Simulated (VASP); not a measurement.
# Which magnetic order does Ba2FeMoO6 take?, part 2 of 3

Is Ba2FeMoO6 a ferromagnet or an antiferromagnet at this level? The start is a cell from a database of measured crystal structures.

VASP 6.6.1, plane waves and PAW; the level of theory is named at each step.

Still holding for the runs below: The magnetic state follows from one typed start and may not be the lowest.

So far. Step 2 (Magnetic order, 10 atoms, start order ferro): The largest moment at the end is 4.11 μB, and the moments of the cell sum to 4.00 μB.

### 3. Magnetic order, 20 atoms, start order antiferro q=(0,0,1/2)

This step: PBE, DFT+U (Fe d 4.5 eV, Mo d 2 eV), spin-polarised, from moments of both signs; plane waves and PAW (Ba_sv, Fe, Mo_sv, O) (VASP 6.6.1).

System of this step: Ba2FeMoO6. The structure is cubic, space group Fm-3m (No. 225). Conventional cell: a = 8.069 Å, b = 8.069 Å, c = 8.069 Å, α = 90.00°, β = 90.00°, γ = 90.00°. Nearest to Ba lie 12 O at 2.85 Å. Nearest to Fe lie 6 O at 2.07 Å. Nearest to Mo lie 6 O at 1.96 Å. O has 1 Mo at 1.96 Å and 1 Fe at 2.07 Å and 4 Ba at 2.85 Å nearest. Farther neighbours and most contacts between anions are not listed.

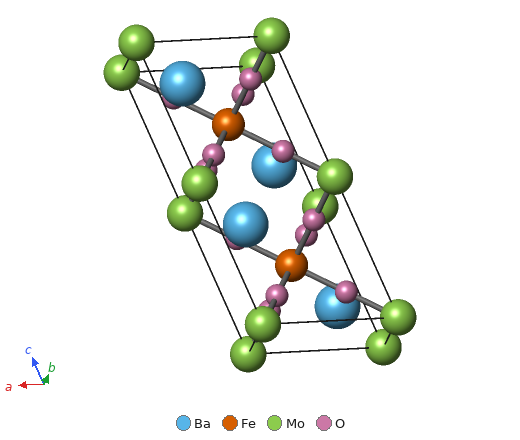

The cell of this step (barium blue, iron orange, molybdenum green, oxygen pink). Bonds to atoms that aren't drawn are left out. Some periodic images of atoms are drawn too.

The input, INCAR:

```
SYSTEM = Ba2FeMoO6
PREC = Normal
ENCUT = 480
EDIFF = 1E-06
NELM = 150
ISMEAR = -1
SIGMA = 0.05
LREAL = Auto
ALGO = Normal
GGA = PE
NBANDS = 98
ISPIN = 2
MAGMOM = 0 0 0 0 4 -4 2 -2 0 0 0 0 0 0 0 0 0 0 0 0
LDAU = .TRUE.
LDAUTYPE = 2
LDAUL = -1 2 2 -1
LDAUU = 0 4.5 2 0
LDAUJ = 0 0 0 0
LDAUPRINT = 1
LASPH = .TRUE.
LMAXMIX = 4
LORBIT = 11
LWAVE = .FALSE.
LCHARG = .TRUE.
KPAR = 4
AMIX = 0.2
BMIX = 1E-04
AMIX_MAG = 0.8
BMIX_MAG = 1E-04
```

The input, POSCAR:

```
Ba2FeMoO6
1.0
    0.0000000000      4.0345000000      4.0345000000
    4.0345000000      0.0000000000      4.0345000000
    8.0690000000      8.0690000000      0.0000000000
Ba Fe Mo O
4 2 2 12
Direct
    0.2500000000      0.2500000000      0.1250000000
    0.2500000000      0.2500000000      0.6250000000
    0.7500000000      0.7500000000      0.3750000000
    0.7500000000      0.7500000000      0.8750000000
    0.5000000000      0.5000000000      0.2500000000
    0.5000000000      0.5000000000      0.7500000000
    0.0000000000      0.0000000000      0.0000000000
    0.0000000000      0.0000000000      0.5000000000
    0.7568000000      0.2432000000      0.1216000000
    0.7568000000      0.2432000000      0.6216000000
    0.2432000000      0.7568000000      0.1216000000
    0.2432000000      0.7568000000      0.6216000000
    0.2432000000      0.7568000000      0.3784000000
    0.2432000000      0.7568000000      0.8784000000
    0.7568000000      0.2432000000      0.3784000000
    0.7568000000      0.2432000000      0.8784000000
    0.2432000000      0.2432000000      0.3784000000
    0.2432000000      0.2432000000      0.8784000000
    0.7568000000      0.7568000000      0.1216000000
    0.7568000000      0.7568000000      0.6216000000
```

The input, KPOINTS:

```
Automatic mesh
0
Gamma
8 8 4
0 0 0
```

The projector-augmented-wave data sets are Ba_sv, Fe, Mo_sv and O (PBE family, release 64).

On the command line:

```sh
> mpirun -np 4 vasp_std
```

Output:

```text
[banner, memory and clock lines left out]
running    4 mpi-ranks, on    1 nodes
 distrk:  each k-point on    1 cores,    4 groups
 distr:  one band on    1 cores,    1 groups

 POSCAR found type information on POSCAR BaFeMoO
 POSCAR found :  4 types and      20 ions
 LDA part: xc-table for (Slater+PW92), standard interpolation
|                                                                             |
|           W    W    AA    RRRRR   N    N  II  N    N   GGGG   !!!           |
|           W    W   A  A   R    R  NN   N  II  NN   N  G    G  !!!           |
|           W    W  A    A  R    R  N N  N  II  N N  N  G       !!!           |
|           W WW W  AAAAAA  RRRRR   N  N N  II  N  N N  G  GGG   !            |
|           WW  WW  A    A  R   R   N   NN  II  N   NN  G    G                |
|           W    W  A    A  R    R  N    N  II  N    N   GGGG   !!!           |
|                                                                             |
|     Your reciprocal lattice and k-lattice belong to different lattice       |
|     classes:                                                                |
|                                                                             |
|        The reciprocal lattice is rhombohedral (trigonal),                   |
|        whereas your k-lattice is body-centered cubic.                       |
|                                                                             |
|     Results are often still useful ...                                      |
|                                                                             |

 POSCAR, INCAR and KPOINTS ok, starting setup
 FFT: planning ... GRIDC
 FFT: planning ... GRID_SOFT
 FFT: planning ... GRID
 WAVECAR not read
 entering main loop
       N       E                     dE             d eps       ncg     rms          rms(c)
DAV:   1     0.168924606851E+04    0.16892E+04   -0.74254E+04 13864   0.153E+03
DAV:   2     0.481746368508E+02   -0.16411E+04   -0.15402E+04 14612   0.428E+02
DAV:   3    -0.165712128172E+03   -0.21389E+03   -0.20733E+03 16406   0.166E+02
DAV:   4    -0.177504352182E+03   -0.11792E+02   -0.11610E+02 20488   0.419E+01
DAV:   5    -0.177974506214E+03   -0.47015E+00   -0.46821E+00 21888   0.701E+00    0.782E+01
DAV:   6    -0.144958441467E+03    0.33016E+02   -0.74720E+01 20448   0.433E+01    0.497E+01
DAV:   7    -0.142629169083E+03    0.23293E+01   -0.34451E+01 20512   0.448E+01    0.379E+01
DAV:   8    -0.142576921252E+03    0.52248E-01   -0.11832E+01 20260   0.319E+01    0.244E+01
DAV:   9    -0.142108260504E+03    0.46866E+00   -0.19108E+00 21112   0.237E+01    0.163E+01
DAV:  10    -0.142313075382E+03   -0.20481E+00   -0.11288E+00 19888   0.595E+00    0.787E+00
DAV:  11    -0.142099609504E+03    0.21347E+00   -0.90636E-01 19898   0.895E+00    0.982E-01
DAV:  12    -0.142108620192E+03   -0.90107E-02   -0.72645E-02 17184   0.109E+00    0.611E-01
DAV:  13    -0.142112119246E+03   -0.34991E-02   -0.22237E-02 20456   0.114E+00    0.645E-01
DAV:  14    -0.142114275446E+03   -0.21562E-02   -0.73888E-03 20352   0.599E-01    0.427E-01
DAV:  15    -0.142117709431E+03   -0.34340E-02   -0.39465E-03 20526   0.213E-01    0.446E-01
DAV:  16    -0.142111273973E+03    0.64355E-02   -0.16325E-02 20328   0.689E-01    0.535E-01
DAV:  17    -0.142106061270E+03    0.52127E-02   -0.54774E-02 19724   0.478E-01    0.389E-01
DAV:  18    -0.142106881289E+03   -0.82002E-03   -0.11052E-03 19544   0.277E-01    0.234E-01
DAV:  19    -0.142107544613E+03   -0.66332E-03   -0.44857E-03 18692   0.279E-01    0.159E-01
DAV:  20    -0.142107650021E+03   -0.10541E-03   -0.41767E-03 20568   0.310E-01    0.747E-02
DAV:  21    -0.142107645696E+03    0.43246E-05   -0.10170E-03 20828   0.166E-01    0.664E-02
DAV:  22    -0.142107688265E+03   -0.42569E-04   -0.14939E-04 18336   0.409E-02    0.496E-02
DAV:  23    -0.142107725548E+03   -0.37283E-04   -0.11574E-04 19366   0.408E-02    0.332E-02
DAV:  24    -0.142107742704E+03   -0.17156E-04   -0.52471E-05 17440   0.223E-02    0.226E-02
DAV:  25    -0.142107742085E+03    0.61846E-06   -0.64708E-05 18242   0.302E-02    0.992E-03
DAV:  26    -0.142107745453E+03   -0.33682E-05   -0.11734E-05 14240   0.114E-02    0.870E-03
DAV:  27    -0.142107747092E+03   -0.16390E-05   -0.49614E-06 12668   0.854E-03    0.732E-03
DAV:  28    -0.142107747933E+03   -0.84017E-06   -0.23128E-06 10376   0.497E-03
   1 F= -.14210775E+03 E0= -.14208367E+03  d E =-.481650E-01  mag=     0.0000
```

Run time: 14 min. Hardware: 4 MPI ranks of Intel Xeon Platinum 8375C at 2.90GHz (Ice Lake), shared host; peak memory 3.9 GiB; 57 min of CPU time.

From OUTCAR (step 3):

```text
  LATTYP: Found a trigonal (rhomboedric) cell.
 ALAT       =     9.8824663673
 COS(alpha) =     0.8333333333

 Subroutine GETGRP returns: Found 12 space group operations
 (whereof 12 operations were pure point group operations)

The static configuration has the point symmetry D_3d.

 Found     35 irreducible k-points:

   k-points           NKPTS =     35   k-points in BZ     NKDIM =     35   number of bands    NBANDS=     98

   dimension x,y,z NGX =    32 NGY =   32 NGZ =   64
   dimension x,y,z NGXF=    64 NGYF=   64 NGZF=  128

   ENCUT  =  480.0 eV  35.28 Ry    5.94 a.u.  10.19 10.19 20.39*2*pi/ulx,y,z

   NELECT =     156.0000    total number of electrons

atom =   5  type =  2  l = 2

 onsite density matrix

spin component  1

  0.9740  0.0000  0.0000  0.0000  0.0000
  0.0000  0.9740  0.0000 -0.0000 -0.0000
  0.0000  0.0000  1.0332  0.0000 -0.0000
  0.0000 -0.0000  0.0000  0.9740  0.0000
  0.0000 -0.0000 -0.0000  0.0000  1.0332

spin component  2

  0.1971 -0.0030 -0.0023 -0.0030 -0.0000
 -0.0030  0.1971 -0.0011  0.0030  0.0020
 -0.0023 -0.0011  0.1713 -0.0011 -0.0000
 -0.0030  0.0030 -0.0011  0.1971 -0.0020
 -0.0000  0.0020 -0.0000 -0.0020  0.1713

 occupancies and eigenvectors

  o =  0.1709  v =  0.0000  0.0000  0.0000  0.0000  0.0000 -0.0164  0.0749 -0.1677 -0.0913 -0.9786      0.0000  0.0000  0.0000  0.0000  0.0000  0.0000  0.0000  0.0000  0.0000  0.0000
  o =  0.1709  v =  0.0000  0.0000  0.0000  0.0000  0.0000 -0.0960 -0.0622 -0.9786 -0.0337  0.1677      0.0000  0.0000  0.0000  0.0000  0.0000  0.0000  0.0000  0.0000  0.0000  0.0000
  o =  0.1944  v =  0.0000  0.0000  0.0000  0.0000  0.0000 -0.0029  0.7006  0.0004 -0.7035  0.1193      0.0000  0.0000  0.0000  0.0000  0.0000  0.0000  0.0000  0.0000  0.0000  0.0000
  o =  0.1944  v =  0.0000  0.0000  0.0000  0.0000  0.0000  0.8107  0.4079 -0.1193  0.4028  0.0004      0.0000  0.0000  0.0000  0.0000  0.0000  0.0000  0.0000  0.0000  0.0000  0.0000
  o =  0.2032  v =  0.0000  0.0000  0.0000  0.0000  0.0000 -0.5774  0.5774  0.0000  0.5774  0.0000      0.0000  0.0000  0.0000  0.0000  0.0000  0.0000  0.0000  0.0000  0.0000  0.0000
  o =  0.9740  v =  0.5774 -0.5774  0.0000 -0.5774 -0.0000  0.0000  0.0000  0.0000  0.0000  0.0000      0.0000  0.0000  0.0000  0.0000  0.0000  0.0000  0.0000  0.0000  0.0000  0.0000
  o =  0.9740  v =  0.0000 -0.7071  0.0000  0.7071 -0.0006  0.0000  0.0000  0.0000  0.0000  0.0000      0.0000  0.0000  0.0000  0.0000  0.0000  0.0000  0.0000  0.0000  0.0000  0.0000
  o =  0.9740  v = -0.8165 -0.4082  0.0006 -0.4082 -0.0000  0.0000  0.0000  0.0000  0.0000  0.0000      0.0000  0.0000  0.0000  0.0000  0.0000  0.0000  0.0000  0.0000  0.0000  0.0000
  o =  1.0332  v = -0.0005 -0.0002 -1.0000 -0.0002 -0.0000  0.0000  0.0000  0.0000  0.0000  0.0000      0.0000  0.0000  0.0000  0.0000  0.0000  0.0000  0.0000  0.0000  0.0000  0.0000
  o =  1.0332  v =  0.0000 -0.0004 -0.0000  0.0004  1.0000  0.0000  0.0000  0.0000  0.0000  0.0000      0.0000  0.0000  0.0000  0.0000  0.0000  0.0000  0.0000  0.0000  0.0000  0.0000

atom =   6  type =  2  l = 2

 onsite density matrix

spin component  1

  0.1971 -0.0030 -0.0023 -0.0030 -0.0000
 -0.0030  0.1971 -0.0011  0.0030  0.0020
 -0.0023 -0.0011  0.1713 -0.0011  0.0000
 -0.0030  0.0030 -0.0011  0.1971 -0.0020
 -0.0000  0.0020  0.0000 -0.0020  0.1713

spin component  2

  0.9740  0.0000  0.0000  0.0000  0.0000
  0.0000  0.9740  0.0000 -0.0000 -0.0000
  0.0000  0.0000  1.0332  0.0000  0.0000
  0.0000 -0.0000  0.0000  0.9740  0.0000
  0.0000 -0.0000  0.0000  0.0000  1.0332

 occupancies and eigenvectors

  o =  0.1709  v = -0.0974 -0.0487 -0.9929 -0.0487 -0.0000  0.0000  0.0000  0.0000  0.0000  0.0000      0.0000  0.0000  0.0000  0.0000  0.0000  0.0000  0.0000  0.0000  0.0000  0.0000
  o =  0.1709  v =  0.0000  0.0843  0.0000 -0.0843 -0.9929  0.0000  0.0000  0.0000  0.0000  0.0000      0.0000  0.0000  0.0000  0.0000  0.0000  0.0000  0.0000  0.0000  0.0000  0.0000
  o =  0.1944  v =  0.8107  0.4053 -0.1193  0.4053 -0.0000  0.0000  0.0000  0.0000  0.0000  0.0000      0.0000  0.0000  0.0000  0.0000  0.0000  0.0000  0.0000  0.0000  0.0000  0.0000
  o =  0.1944  v =  0.0000 -0.7021 -0.0000  0.7021 -0.1193  0.0000  0.0000  0.0000  0.0000  0.0000      0.0000  0.0000  0.0000  0.0000  0.0000  0.0000  0.0000  0.0000  0.0000  0.0000
  o =  0.2032  v = -0.5774  0.5774 -0.0000  0.5774 -0.0000  0.0000  0.0000  0.0000  0.0000  0.0000      0.0000  0.0000  0.0000  0.0000  0.0000  0.0000  0.0000  0.0000  0.0000  0.0000
  o =  0.9740  v =  0.0000  0.0000  0.0000  0.0000  0.0000  0.5774 -0.5774 -0.0000 -0.5774  0.0000      0.0000  0.0000  0.0000  0.0000  0.0000  0.0000  0.0000  0.0000  0.0000  0.0000
  o =  0.9740  v =  0.0000  0.0000  0.0000  0.0000  0.0000 -0.8161 -0.3852  0.0006 -0.4309  0.0000      0.0000  0.0000  0.0000  0.0000  0.0000  0.0000  0.0000  0.0000  0.0000  0.0000
  o =  0.9740  v =  0.0000  0.0000  0.0000  0.0000  0.0000 -0.0264 -0.7199  0.0000  0.6935 -0.0006      0.0000  0.0000  0.0000  0.0000  0.0000  0.0000  0.0000  0.0000  0.0000  0.0000
  o =  1.0332  v =  0.0000  0.0000  0.0000  0.0000  0.0000  0.0005  0.0002  1.0000  0.0002  0.0000      0.0000  0.0000  0.0000  0.0000  0.0000  0.0000  0.0000  0.0000  0.0000  0.0000
[...]
83       6.3639      0.00000
     84       6.9980      0.00000
     85       7.0124      0.00000
    ...

 k-point     2 :       0.1250    0.0000    0.0000
  band No.  band energies     occupation
    ...
     76       3.3502      1.00000
     77       3.3830      1.00000
     78       5.5208      0.97178
     79       5.5622      0.93762
     80       5.5993      0.87751
     81       6.2774      0.00001
     82       6.3987      0.00000
     83       6.4417      0.00000
     84       6.9631      0.00000
     85       6.9788      0.00000
    ...

 k-point     3 :       0.2500    0.0000    0.0000
  band No.  band energies     occupation
    ...
     74       3.1760      1.00000
     75       3.2628      1.00000
     76       3.3061      1.00000
     77       3.3193      1.00000
     78       5.5541      0.94650
     79       5.7918      0.13208
     80       5.8530      0.04290
     81       6.2280      0.00002
     82       6.5697      0.00000
     83       6.6090      0.00000
    ...

 k-point     4 :       0.3750    0.0000    0.0000
  band No.  band energies     occupation
    ...
     74       3.0874      1.00000
     75       3.1817      1.00000
     76       3.2476      1.00000
     77       3.3071      1.00000
     78       5.4854      0.98588
     79       6.0747      0.00053
     80       6.1354      0.00016
     81       6.2852      0.00001
     82       6.6516      0.00000
     83       6.6748      0.00000
    ...

  Total        7.2195598      7.2195598      7.2195598      0.0191862     -0.0191862     -0.0191862
  in kB       44.0344066     44.0344066     44.0344066      0.1170230     -0.1170230     -0.1170230
  external PRESSURE =      44.0344066 kB  Pullay stress =       0.0000000 kB

  energy-cutoff  :      480.00
  volume of cell :      262.68
      direct lattice vectors                 reciprocal lattice vectors
     0.000000000  4.034500000  4.034500000    -0.123931094  0.123931094  0.123931094
     4.034500000  0.000000000  4.034500000     0.123931094 -0.123931094  0.123931094
     8.069000000  8.069000000  0.000000000     0.061965547  0.061965547 -0.061965547

 POSITION                                       TOTAL-FORCE (eV/Angst)
 -----------------------------------------------------------------------------------
      2.01725      2.01725      2.01725         0.002387      0.002387     -0.002387
      6.05175      6.05175      2.01725         0.002387      0.002387     -0.002387
      6.05175      6.05175      6.05175        -0.002395     -0.002395      0.002395
     10.08625     10.08625      6.05175        -0.002395     -0.002395      0.002395
      4.03450      4.03450      4.03450         0.000748      0.000748     -0.000748
      8.06900      8.06900      4.03450         0.000748      0.000748     -0.000748
      0.00000      0.00000      0.00000        -0.000484     -0.000484      0.000484
      4.03450      4.03450      0.00000        -0.000484     -0.000484      0.000484
      1.96238      4.03450      4.03450         0.004570      0.004461     -0.004461
      5.99688      8.06900      4.03450         0.004570      0.004461     -0.004461
      4.03450      1.96238      4.03450         0.004461      0.004570     -0.004461
      8.06900      5.99688      4.03450         0.004461      0.004570     -0.004461
      6.10662      4.03450      4.03450        -0.004754     -0.004498      0.004498
     10.14112      8.06900      4.03450        -0.004754     -0.004498      0.004498
      4.03450      6.10662      4.03450        -0.004498     -0.004754      0.004498
      8.06900     10.14112      4.03450        -0.004498     -0.004754      0.004498
      4.03450      4.03450      1.96238        -0.004498     -0.004498      0.004754
      8.06900      8.06900      1.96238        -0.004498     -0.004498      0.004754
      4.03450      4.03450      6.10662         0.004461      0.004461     -0.004570
      8.06900      8.06900      6.10662         0.004461      0.004461     -0.004570
 -----------------------------------------------------------------------------------
    total drift:                                0.000067      0.000067     -0.000067

  FREE ENERGIE OF THE ION-ELECTRON SYSTEM (eV)
  ---------------------------------------------------
  free  energy   TOTEN  =      -142.1077479326 eV

  energy  without entropy=     -142.0595829522  energy(sigma->0) =     -142.08366544

 total charge
# of ion       s       p       d       tot
------------------------------------------
    1        2.005   5.646   0.312   7.963
    2        2.005   5.646   0.312   7.963
    3        2.005   5.646   0.312   7.963
    4        2.005   5.646   0.312   7.963
    5        0.325   0.453   5.898   6.677
    6        0.325   0.453   5.898   6.677
    7        2.368   6.347   3.534  12.249
    8        2.368   6.347   3.534  12.249
    9        1.568   3.464   0.000   5.032
   10        1.568   3.464   0.000   5.032
   11        1.568   3.464   0.000   5.032
   12        1.568   3.464   0.000   5.032
   13        1.568   3.464   0.000   5.032
   14        1.568   3.464   0.000   5.032
   15        1.568   3.464   0.000   5.032
   16        1.568   3.464   0.000   5.032
   17        1.568   3.464   0.000   5.032
   18        1.568   3.464   0.000   5.032
   19        1.568   3.464   0.000   5.032
   20        1.568   3.464   0.000   5.032
--------------------------------------------------
tot         32.222  77.750  20.115 130.087

 magnetization (x)
# of ion       s       p       d       tot
------------------------------------------
    1       -0.000  -0.000  -0.001  -0.002
    2        0.000   0.000   0.001   0.002
    3       -0.000  -0.000  -0.001  -0.002
    4        0.000   0.000   0.001   0.002
    5        0.016   0.018   4.049   4.083
    6       -0.016  -0.018  -4.049  -4.083
    7        0.000   0.000   0.002   0.002
    8       -0.000  -0.000  -0.002  -0.002
    9        0.005   0.061   0.000   0.066
   10       -0.005  -0.061   0.000  -0.066
   11        0.005   0.061   0.000   0.066
   12       -0.005  -0.061   0.000  -0.066
   13        0.005   0.061   0.000   0.066
   14       -0.005  -0.061   0.000  -0.066
   15        0.005   0.061   0.000   0.066
   16       -0.005  -0.061   0.000  -0.066
   17        0.005   0.061   0.000   0.066
   18       -0.005  -0.061   0.000  -0.066
   19        0.005   0.061   0.000   0.066
   20       -0.005  -0.061   0.000  -0.066
--------------------------------------------------
tot          0.000   0.000   0.000   0.000

[... 6 further parts left out ...]
[key lines of the parts left out:]
E-fermi :   5.6977
```

This step gave:

* electronic cycles: 28
* electrons: 156
* free energy (TOTEN): -142.1077 eV
* energy at zero smearing: -142.0837 eV
* Fermi energy: 5.698 eV

Spin moment in the PAW sphere by atom:

```
atom  spin moment in the PAW sphere (μB)
 Ba1                                0.00
 Ba2                                0.00
 Ba3                                0.00
 Ba4                                0.00
 Fe5                                4.08
 Fe6                               -4.08
 Mo7                                0.00
 Mo8                                0.00
  O9                                0.07
 O10                               -0.07
 O11                                0.07
 O12                               -0.07
 O13                                0.07
 O14                               -0.07
 O15                                0.07
 O16                               -0.07
 O17                                0.07
 O18                               -0.07
 O19                                0.07
 O20                               -0.07
```

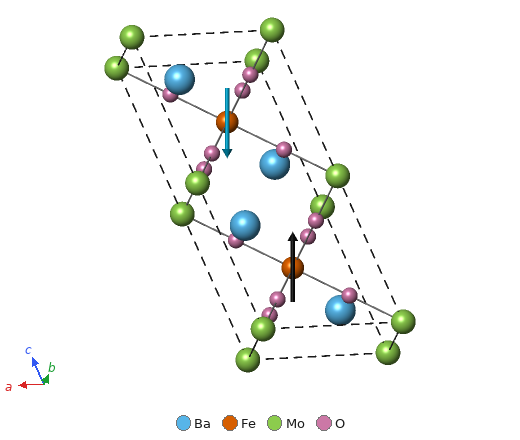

Spin moment in the PAW sphere as arrows, the longest 4.08 μB. Up and down stand for the sign. Arrows give size and sign along the axis of quantisation, drawn up and down the page. The two directions have two colours. Bonds to atoms that aren't drawn are left out. Some periodic images of atoms are drawn too.

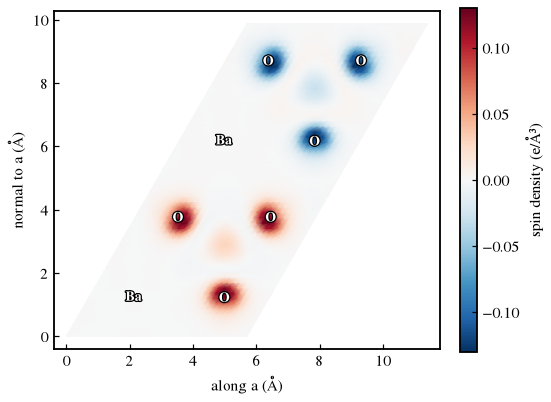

Spin density in the ac plane at fractional y = 0.243, with atoms of Ba and O within 0.2 Å of it.

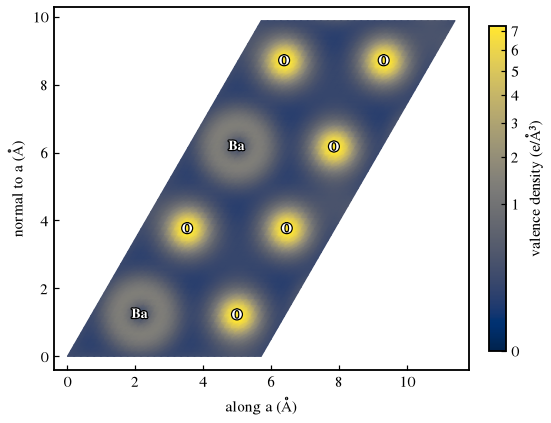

Valence density in the ac plane at fractional y = 0.243, with atoms of Ba and O within 0.2 Å of it. It is the smooth field of the valence electrons, not physical close to the nuclei. The colour scale is stretched toward low values.

The largest moment at the end is 4.08 μB, and the moments of the cell sum to 0.00 μB.

(Part 2 of 3 ends here.)

[Lines on the potential files, build, host, timing and source positions are cut from VASP's logs without a mark.]

[Logs are printed without paths, hosts, clocks, repeated set-up lines and the standing remarks that a program may print on its own settings, such as how far it seeks lower states.]

[Hosts, paths, dates, database ids (printed as entryN), source tags and the programs' standing remarks are cut or masked in the printed files.]

[Runs that stopped without an error message from VASP are left out.]

[In band tables of VASP the shares of atoms and orbitals are scaled to a sum of 1 inside the atoms' spheres.]
